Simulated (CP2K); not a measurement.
**PBE/TZV2P-MOLOPT-PBE-GTH (core potential) run of C2H3N (acetonitrile)**

What is the vertical ionisation energy of C2H3N (acetonitrile) at PBE/TZV2P-MOLOPT-PBE-GTH (core potential)? 

The results are computed with CP2K 2026.2.

**What was measured.**

From NIST CCCBDB, for the gas: dipole moment 3.92 D.

The runs below are set against these values where they give the same quantity.

### Step 1. The molecule

C2H3N: 6 atoms, total charge 0, spin state singlet. SMILES: `CC#N`. Geometry: relaxed at PBE0-D4/def2-TZVP.

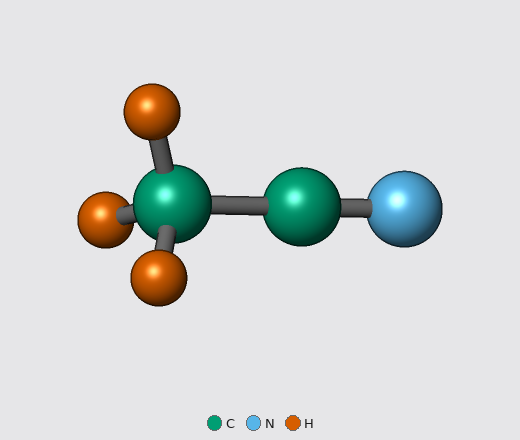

Viewed from a chosen angle; carbon teal, nitrogen blue, hydrogen orange.

### Step 2. A single-point energy at PBE/TZV2P-MOLOPT-PBE-GTH (core potential)

calc.inp

```
&GLOBAL
  PROJECT_NAME calc
  RUN_TYPE ENERGY
  PRINT_LEVEL MEDIUM
&END

&FORCE_EVAL
  METHOD Quickstep
  &DFT
    BASIS_SET_FILE_NAME BASIS_MOLOPT_UZH
    POTENTIAL_FILE_NAME POTENTIAL_UZH
    # Quickstep
    &QS
      METHOD GPW
      EPS_DEFAULT 1.0E-10
    &END
    &MGRID
      CUTOFF 400
      REL_CUTOFF 50
      NGRIDS 4
    &END
    &POISSON
      PERIODIC NONE
      POISSON_SOLVER MULTIPOLE
    &END
    &SCF
      SCF_GUESS ATOMIC
      EPS_SCF 1.0E-06
      MAX_SCF 150
      ADDED_MOS 3
      &DIAGONALIZATION
        ALGORITHM STANDARD
      &END
      &MIXING
        METHOD DIRECT_P_MIXING
        ALPHA 0.4
      &END
    &END
    &XC
      &XC_FUNCTIONAL PBE
      &END
    &END
    &PRINT
      &MOMENTS
        PERIODIC F
        REFERENCE COM
        MAX_MOMENT 1
      &END
      &MO ON
        ENERGIES T
        OCCUPATION_NUMBERS T
        NDIGITS 6
        &EACH
          QS_SCF 0
        &END
        ADD_LAST NUMERIC
      &END
      &HIRSHFELD OFF
      &END
    &END
  &END
  &SUBSYS
    &CELL
      ABC 9.5 9.7 9.1
      PERIODIC NONE
    &END
    &COORD
      UNIT bohr
      C     -0.5308997     0.6336252    -0.4049116
      C      1.0486468    -1.2513955     0.7998833
      N      2.3009494    -2.7460744     1.7549698
      H      0.2194350     1.1012568    -2.2673501
      H     -2.4510126    -0.0849432    -0.6221356
      H     -0.5871190     2.3475123     0.7395443
    &END
    &TOPOLOGY
      &CENTER_COORDINATES
      &END
    &END
    &KIND C
      BASIS_SET TZV2P-MOLOPT-PBE-GTH-q4
      POTENTIAL GTH-PBE-q4
    &END
    &KIND N
      BASIS_SET TZV2P-MOLOPT-PBE-GTH-q5
      POTENTIAL GTH-PBE-q5
    &END
    &KIND H
      BASIS_SET TZV2P-MOLOPT-PBE-GTH-q1
      POTENTIAL GTH-PBE-q1
    &END
  &END
&END
```

Run with:

```bash
$ OMP_NUM_THREADS=1 cp2k.psmp -i calc.inp > calc.out 2>&1
```

The program printed:

```text
CP2K| version string:                                       CP2K version 2026.2
[...]
 GLOBAL| Method name                                                        CP2K
[...]
 GLOBAL| Run type                                                         ENERGY
[...]
 DFT| Spin restricted Kohn-Sham (RKS) calculation                            RKS
 DFT| Multiplicity                                                             1
[...]
 DFT| Charge                                                                   0
[...]
 FUNCTIONAL| PBE:
 QS| Method:                                                                 GPW
[...]
 QS| Density cutoff [a.u.]:                                                200.0
[...]
 QS| Relative density cutoff [a.u.]:                                        25.0
[...]
                             - Atoms:                                          6
[...]
                             - Spherical basis functions:                    129
[...]
 Number of electrons:                                                         16
[...]
     1 P_Mix/Diag. 0.40E+00    1.1     0.77162763       -22.5974641025 -2.26E+01
[...]
    14 DIIS/Diag.  0.84E-06    1.1     0.00000055       -23.0842559924 -7.18E-12
  *** SCF run converged in    14 steps ***
[...]
  Overlap energy of the core charge distribution:               0.00000918880428
  Self energy of the core charge distribution:                -55.72985421438638
  Core Hamiltonian energy:                                     17.00803058582991
  Hartree energy:                                              22.64124945024780
  Exchange-correlation energy:                                 -7.00369100287313
  Total energy:                                               -23.08425599237751
[...]
                     Mulliken Population Analysis
 #  Atom  Element  Kind  Atomic population                           Net charge
       1     C        1          3.891726                              0.108274
       2     C        1          3.551638                              0.448362
       3     N        2          5.603999                             -0.603999
       4     H        3          0.984177                              0.015823
       5     H        3          0.984272                              0.015728
       6     H        3          0.984187                              0.015813
 # Total charge                             16.000000                  0.000000
[...]
  Dipole moment [Debye]
    X= -0.2300767E+01 Y=  0.2744542E+01 Z= -0.1758914E+01  Total=      3.9899648
 ENERGY| Total FORCE_EVAL ( QS ) energy [hartree]            -23.084255992377514
[...]
```

It took 16 s on 1 thread of Arm Neoverse V1, shared host; peak memory 0.72 GiB.

### Step 3. The doublet cation

job.inp

```
&GLOBAL
   PROJECT_NAME job
   RUN_TYPE ENERGY
   PRINT_LEVEL MEDIUM
&END GLOBAL
&FORCE_EVAL
   METHOD Quickstep
   &DFT
      BASIS_SET_FILE_NAME BASIS_MOLOPT_UZH
      POTENTIAL_FILE_NAME POTENTIAL_UZH
      CHARGE 1
      MULTIPLICITY 2
      LSD T
      ! Quickstep
      &QS
         METHOD GPW
         EPS_DEFAULT 1.0E-10
      &END QS
      ! real-space grids
      &MGRID
         CUTOFF 400
         REL_CUTOFF 50
         NGRIDS 4
      &END MGRID
      ! no periodic images
      &POISSON
         PERIODIC NONE
         POISSON_SOLVER MULTIPOLE
      &END POISSON
      &SCF
         SCF_GUESS ATOMIC
         EPS_SCF 1.0E-06
         MAX_SCF 30
         &OT
            MINIMIZER CG
            PRECONDITIONER FULL_SINGLE_INVERSE
         &END OT
         &OUTER_SCF
            EPS_SCF 1.0E-06
            MAX_SCF 5
         &END OUTER_SCF
      &END SCF
      ! exchange and correlation
      &XC
         &XC_FUNCTIONAL PBE
         &END XC_FUNCTIONAL
      &END XC
      &PRINT
         &MOMENTS
            PERIODIC F
            REFERENCE COM
            MAX_MOMENT 1
         &END MOMENTS
         &MO_CUBES
            NLUMO 3
            NHOMO -1
            WRITE_CUBE F
         &END MO_CUBES
         &HIRSHFELD OFF
         &END HIRSHFELD
      &END PRINT
   &END DFT
   &SUBSYS
      &CELL
         ABC 9.5 9.7 9.1
         PERIODIC NONE
      &END CELL
      &COORD
         C     -0.280940     0.335300    -0.214270
         C      0.554920    -0.662210     0.423280
         N      1.217610    -1.453160     0.928690
         H      0.116120     0.582760    -1.199830
         H     -1.297020    -0.044950    -0.329220
         H     -0.310690     1.242250     0.391350
      &END COORD
      &TOPOLOGY
         &CENTER_COORDINATES
         &END CENTER_COORDINATES
      &END TOPOLOGY
      &KIND C
         BASIS_SET TZV2P-MOLOPT-PBE-GTH-q4
         POTENTIAL GTH-PBE-q4
      &END KIND
      &KIND N
         BASIS_SET TZV2P-MOLOPT-PBE-GTH-q5
         POTENTIAL GTH-PBE-q5
      &END KIND
      &KIND H
         BASIS_SET TZV2P-MOLOPT-PBE-GTH-q1
         POTENTIAL GTH-PBE-q1
      &END KIND
   &END SUBSYS
&END FORCE_EVAL
```

Run with:

```bash
$ OMP_NUM_THREADS=1 cp2k.psmp -i job.inp -o job.out
```

The program printed:

```text
CP2K| version string:                                       CP2K version 2026.2
[...]
 GLOBAL| Method name                                                        CP2K
[...]
 GLOBAL| Run type                                                         ENERGY
[...]
 DFT| Spin unrestricted (spin-polarized) Kohn-Sham calculation               UKS
 DFT| Multiplicity                                                             2
[...]
 DFT| Charge                                                                   1
[...]
 FUNCTIONAL| PBE:
 QS| Method:                                                                 GPW
[...]
 QS| Density cutoff [a.u.]:                                                200.0
[...]
 QS| Relative density cutoff [a.u.]:                                        25.0
[...]
                             - Atoms:                                          6
[...]
                             - Spherical basis functions:                    129
[...]
 Number of electrons:                                                          8
[...]
     1 OT CG       0.80E-01    1.7     0.09841388       -20.0722539533 -2.01E+01
[...]
    23 OT CG       0.20E+00    1.8     0.00000077       -22.6413336426 -3.17E-10
  *** SCF run converged in    23 steps ***
[...]
  Overlap energy of the core charge distribution:               0.00000918880520
  Self energy of the core charge distribution:                -55.72985421438638
  Core Hamiltonian energy:                                     16.65155206812745
  Hartree energy:                                              23.10199780579963
  Exchange-correlation energy:                                 -6.66503849096876
  Total energy:                                               -22.64133364262287
[...]
                     Mulliken Population Analysis
 #  Atom  Element  Kind  Atomic population (alpha,beta) Net charge  Spin moment
       1     C        1         1.947499     1.878853     0.173648     0.068646
       2     C        1         1.736923     1.540063     0.723014     0.196860
       3     N        2         2.934816     2.346464    -0.281280     0.588352
       4     H        3         0.452218     0.432333     0.115449     0.019885
       5     H        3         0.452974     0.430160     0.116865     0.022814
       6     H        3         0.475570     0.372126     0.152304     0.103443
 # Total charge and spin        8.000000     7.000000     1.000000     1.000000
[...]
  Dipole moment [Debye]
    X= -0.2205765E+01 Y=  0.2732660E+01 Z= -0.1603986E+01  Total=      3.8607768
[...]
 HOMO - LUMO gap [eV] :    0.490302
 ENERGY| Total FORCE_EVAL ( QS ) energy [hartree]            -22.641333642622868
[...]
```

Wall time 3.8 min (1 thread of Arm Neoverse V1, shared host); peak memory 0.92 GiB.

### Step 4. Results

Level: PBE/TZV2P-MOLOPT-PBE-GTH (core potential).

| quantity | value |
| --- | --- |
| singlet C2H3N: total energy | -23.08426 Eh |
| singlet C2H3N: dipole moment | 3.99 D |
| singlet C2H3N: HOMO energy | -8.08 eV |
| singlet C2H3N: LUMO energy | -0.12 eV |
| singlet C2H3N: HOMO–LUMO gap | 7.96 eV |
| doublet cation: total energy | -22.64133 Eh |
| doublet cation: HOMO energy (highest over α and β) | -16.42 eV |
| doublet cation: LUMO energy (lowest over α and β) | -15.93 eV |
| doublet cation: ⟨S²⟩ | 0.752 |
| vertical ionisation energy (to the doublet cation) | 12.053 eV |

The vertical ionisation energy comes to 12.05 eV (1163 kJ/mol). The negative HOMO energy of the first species, 8.08 eV, lies 3.97 eV below that difference. At PBE/TZV2P-MOLOPT-PBE-GTH: The measured dipole moment is 3.92 D (NIST CCCBDB); the computed value is 0.07 D (1.8 %) too high.
